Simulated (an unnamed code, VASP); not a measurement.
## YSb: VASP beside the unnamed code

One calculation is typed for both programs; each brings its own data sets and cutoff. How far apart do they land?

Calculated with the unnamed code; plane waves, with VASP 6.6.1 beside it; relaxation of cell and atoms at r2SCAN with rVV10.

## (1) The structure

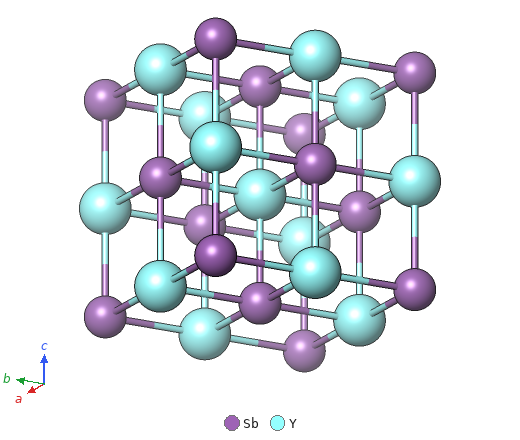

The cell as given, from a free direction (antimony purple, yttrium teal). This picture shows the conventional cell, with its axes. Some periodic images of atoms are drawn too.

As a file:

```
Sb Y
1.0
     0.00000    3.08225    3.08225
     3.08225    0.00000    3.08225
     3.08225    3.08225    0.00000
Sb Y
1 1
Cartesian
  0.0000 0.0000 0.0000
  3.0823 3.0823 3.0823
```

## (2) the unnamed code: relaxation of cell and atoms, r2SCAN with rVV10

The unnamed code runs on its default PAW (the set named soft_2) files.

The relaxed volume is the usual yardstick between codes: its relative difference is about their pressure difference at one cell divided by the bulk modulus.

input.yaml reads:

```yaml
crystal:
  lattice:
    - [0.0, 3.08225, 3.08225]
    - [3.08225, 0.0, 3.08225]
    - [3.08225, 3.08225, 0.0]
  atoms:
    - { symbol: Sb, position: [0.0, 0.0, 0.0] }
    - { symbol: "Y", position: [0.5, 0.5, 0.5] }
hamiltonian:
  xc: r2scan
  pseudopotentials: { kind: paw }
  dispersion: rvv10
kpoints:
  mp_grid: { grid: [8, 8, 8] }
scf:
  occupations: { method: methfessel_paxton, width: 0.1 }
relax:
  f_tol: 0.01
  max_steps: 60
  cell: { stress_tol: 0.05 }
output:
  forces: true
  stress: true
```

The run is started by

```sh
$ dft run input.yaml --threads 4 --pin off --max-ram 9216MiB --backend cpu --events-out ev --progress --plain --runs-dir out
```

Numbers of over 12 decimals in the logs are rounded to 6 here.

The log of the run:

```text
Engine: dft, aarch64-unknown-linux-gnu
Pseudopotentials: kind: paw
Pseudopotential: Sb, paw, valence charge 15, recommended cutoff 500 eV (meta_gga), Sb.paw
Pseudopotential: Y, paw, valence charge 11, recommended cutoff 500 eV (meta_gga), Y.paw
Functional definition: r2SCAN+rVV10
  parameter k0 = 0.174
  parameter k1 = 0.065
  parameter a1 = 4.9479
  exchange = r2scan_x(k0 = k0, k1 = k1, a1 = a1)
  correlation = r2scan_c + rvv10(11.95, 0.0093)
Crystal: 2 atoms, lattice volume = 58.564 Å³
Basis set: ecut = 500 eV, 1459 PW (Γ), exchange–correlation on 144×144×144 points (64 copies of the dense FFT grid, shifted against one another)
Bands: 17, of which v1, the nominal top of the filled ones, is band 13 counted from 1 (12 counted from 0)
Symmetry: 48 space group operations
Space group: Fm-3m (ITA 225), of the structure as read, at distance tolerance 3.9e-5 Å
k-points: 29 of 512
Non-local potential: Sb, projectors of the file, l = 0: 2, l = 1: 2, l = 2: 2, l = 3: 2
Non-local potential: Y, projectors of the file, l = 0: 3, l = 1: 2, l = 2: 2, l = 3: 1
PAW form: soft (Blöchl's): semilocal exchange-correlation on the pseudo side does not see the compensation charge
rVV10 density: all electrons in the spheres
PAW frozen core: Sb, regenerated for the run's functional (the file was generated under x = pbe(κ = 0.804, μ = 0.219515), c = pbe(β = 0.066725))
PAW frozen core: Y, regenerated for the run's functional (the file was generated under x = pbe(κ = 0.804, μ = 0.219515), c = pbe(β = 0.066725))
PAW one-centre angular grid: Sb, 590 points (default); XC on 160 Gauss nodes
PAW one-centre angular grid: Y, 590 points (default); XC on 160 Gauss nodes
Initial density: superposition of atomic densities (neutral atoms: chi_scale 0, normalization atom), corrected by the library's trained network
Initial wavefunctions: pseudopotential atomic-orbital guess
Functional: x = r2scan, c = r2scan + rvv10(b = 11.95, C = 0.0093); τ floored in thin density (d = 2e-4 eV/Å³)
SCF iter   1: F=—  HF=-10358.235684 eV  |F-HF|=—  |Δ(HF+E_count)|=         —  Δρ=6.43e-3  dr2=4.32e-2  dr2_τ=7.00e-3  ethr=1.77e-3  ⟨swp⟩=5.8  Hψ=2437  notcnv=0
preconditioner: auto → none  [insulator: Δε(μ)=0.478 eV  Ē_g=7.082 eV  σ=0.100 eV  W_gap=0.58  n_scr=14 (ndim 8)  ℏωp=13.7 eV  f_vac=0.000  D(μ)=0.53/eV (n_scr^D=0)  ε∞_Penn≈4.8]
SCF iter   2: F=—  HF=-10358.261394 eV  |F-HF|=—  |Δ(HF+E_count)|=   2.57e-2  S|Δr|=    0.00e0  Δρ=2.45e-3  dr2=1.82e-3  dr2_τ=1.20e-3  ethr=1.66e-4  ⟨swp⟩=2.0  Hψ=1035  notcnv=0  defer=1
SCF iter   3: F=—  HF=-10358.261785 eV  |F-HF|=—  |Δ(HF+E_count)|=   3.91e-4  S|Δr|=    0.00e0  Δρ=1.41e-3  dr2=5.09e-4  dr2_τ=2.48e-5  ethr=6.99e-6  ⟨swp⟩=2.0  Hψ=835  notcnv=0  defer=1
SCF iter   4: F=—  HF=-10358.262065 eV  |F-HF|=—  |Δ(HF+E_count)|=   2.80e-4  S|Δr|=    0.00e0  Δρ=3.80e-4  dr2=5.25e-5  dr2_τ=2.89e-6  ethr=1.96e-6  ⟨swp⟩=2.0  Hψ=605  notcnv=0  defer=1
SCF iter   5: F=—  HF=-10358.262068 eV  |F-HF|=—  |Δ(HF+E_count)|=   2.73e-6  S|Δr|=    0.00e0  Δρ=5.83e-5  dr2=2.72e-6  dr2_τ=7.76e-8  ethr=2.02e-7  ⟨swp⟩=2.0  Hψ=826  notcnv=0  defer=1
SCF iter   6: F=—  HF=-10358.262068 eV  |F-HF|=—  |Δ(HF+E_count)|=   1.39e-7  S|Δr|=    0.00e0  Δρ=2.66e-5  dr2=5.36e-7  dr2_τ=1.22e-8  ethr=1.05e-8  ⟨swp⟩=2.8  Hψ=763  notcnv=0  defer=1
SCF iter   7: F=-10358.262068 eV  HF=-10358.262068 eV  |F-HF|=1.47e-9  |Δ(HF+E_count)|=   6.66e-9  S|Δr|=    0.00e0  Δρ=3.54e-6  dr2=1.02e-8  dr2_τ=1.35e-10  ethr=3.85e-10  ⟨swp⟩=3.0  Hψ=1813  notcnv=0
SCF 1 converged in 7 iterations: F = -10358.262068 eV  dr2 = 1.02e-8
  greatest PAW one-centre occupation: 0.996 electrons in one spin orbital (limit 2), on the Y atom at site 1 (counted from 0), in its partial waves of l = 0
relax step   1: F+E_penalty+E_count = -10358.26206780 eV  Δ(F+E_penalty+E_count) = +0.000e0 eV  max|allowed force component| = 1.952e-29 eV/Å  Δτ_max = 0.0000 Å  P = +0.599 GPa  Ω = 58.564 Å³  (7 SCF iters, dr2 threshold 1.00e-7 eV, accepted)
[...]
relax step   2: F+E_penalty+E_count = -10358.26216230 eV  Δ(F+E_penalty+E_count) = -9.451e-5 eV  max|allowed force component| = 1.152e-29 eV/Å  Δτ_max = 0.0000 Å  P = -0.503 GPa  Ω = 59.571 Å³  energy of the carried Pulay correction = -1.553e-4 eV  (5 SCF iters, dr2 threshold 2.00e-7 eV, accepted)
[...]
relax step   3: F+E_penalty+E_count = -10358.26297735 eV  Δ(F+E_penalty+E_count) = -8.150e-4 eV  max|allowed force component| = 5.193e-29 eV/Å  Δτ_max = 0.0000 Å  P = -0.008 GPa  Ω = 59.107 Å³  energy of the carried Pulay correction = -8.412e-5 eV  (4 SCF iters, dr2 threshold 2.00e-7 eV, accepted)
[...]
relax step   4: F+E_penalty+E_count = -10358.26305668 eV  Δ(F+E_penalty+E_count) = -7.933e-5 eV  max|allowed force component| = 5.732e-29 eV/Å  Δτ_max = 0.0000 Å  P = -0.007 GPa  Ω = 59.107 Å³  stress off target by 7.05e-3 GPa  SCF on the basis re-selected at this cell (its energy is not comparable with the rows above)  (5 SCF iters)
basis re-selected at this cell: Δ(F+E_penalty+E_count) = -7.933e-5 eV, ΔP = +0.001 GPa vs the last step (what re-selecting the basis moved, of the pressure what is left beyond the Pulay correction that the steps carried, after the strain that the cell walked since its last selection, with what the two solves' SCF thresholds leave and, on support functions, any second-order correction that the steps lacked; it is no m [...]
SCF converged after 5 iterations
Stability not checked: this state was not tested for a lower state beside it, because cold or Methfessel-Paxton smearing, or corrected tetrahedra, fill the levels in a way that the test cannot read (fill_not_monotonic; see scf.lower_state_search)
Free energy (F): -10358.263057 eV
Harris-Foulkes:  -10358.263057 eV  (|F-HF|=0.00e0)
Internal energy: -10358.262496 eV  (E = F + TS)
E sigma→0 (E₀):  -10358.262916 eV
Entropy (-TS):   -0.000561 eV (-0.280 meV/atom)
Fermi energy:    9.968694 eV
Step filling:    the computed levels leave a gap of 0.0000 eV = 0.0 smearing widths at the electron count; against every level under it full and every level over it empty, smearing changes F+E_penalty+E_count by -0.683 meV and its σ→0 estimate by -0.543 meV
--- Per-component energies (eV) ---
  E_band       = -288.204231
  E_kinetic    = 512.274714
  E_local      = -2212.757965  (includes V_loc(G=0)·N_el)
  E_nonlocal   = 413.508131
  E_hartree    = 932.637411
  E_xc         = -293.223747
  E_vxc        = -325.725151  (∫ρ·V_xc dr)
  E_paw        = -7445.235594  (= ΣΔE_a)
  E_vpaw       = -559.643969  (= ΣTr[D̂ρ^β])
  E_aug_tail   = 0.000002  (compensation charges beyond the density's cutoff)
  E_vtau       = 18.865226  (kinetic-family band-sum trace: ∫τ·v_τ [+ j·A + Jᵃ·Aᵃ] dr)
  E_ewald      = -2265.817532
  E_core_change = 0.352084  (= ΣΔE_core)
  E_smearing   = -0.000561  (= −TS)
  E_closure    = -0.000000  (closes the sum)
  Σ components = -10358.263057   (vs F -10358.263057, Δ=0.00e0)
--- Forces (eV/Å), atoms counted from 1 ---
  atom   1  Sb    -0.00000000     0.00000000    -0.00000000
  atom   2  Y      0.00000000    -0.00000000     0.00000000
  max |Σ_I F_I| component: 1.04e-28 eV/Å
--- Stress (GPa, compression-positive) ---
       -0.007049      -0.000000      -0.000000
       -0.000000      -0.007049      -0.000000
       -0.000000      -0.000000      -0.007049
  P = ⅓ Tr σ = -0.0070 GPa (-0.070 kbar)
--- Relaxed structure (3 steps of the walk, 3 accepted, 1 SCFs on fresh bases) ---
  F+E_penalty+E_count = -10358.26305668 eV   max|allowed force component| = 5.732e-29 eV/Å   (the final SCF, on the basis selected at the relaxed cell)
  cell:  # Å, volume = 59.1074 Å³
    - [0, 3.091747, 3.091747]
    - [3.091747, 0, 3.091747]
    - [3.091747, 3.091747, 0]
  atoms:
    - { symbol: Sb, position: [0, 0, 0] }
    - { symbol: Y, position: [0.500000, 0.500000, 0.500000] }
```

The job ended after 7.6 s (4 threads of Arm Neoverse V1, shared host; peak memory 0.6 GiB; 28 s of CPU time).

(Part 1 of 2 ends here.)

[Lines on the potential files, build, host, timing and source positions are cut from VASP's logs without a mark.]

[Logs are printed without paths, hosts, clocks, repeated set-up lines and the standing remarks that a program may print on its own settings, such as how far it seeks lower states.]

[Hosts, paths, dates, database ids (printed as entryN), source tags and the programs' standing remarks are cut or masked in the printed files.]
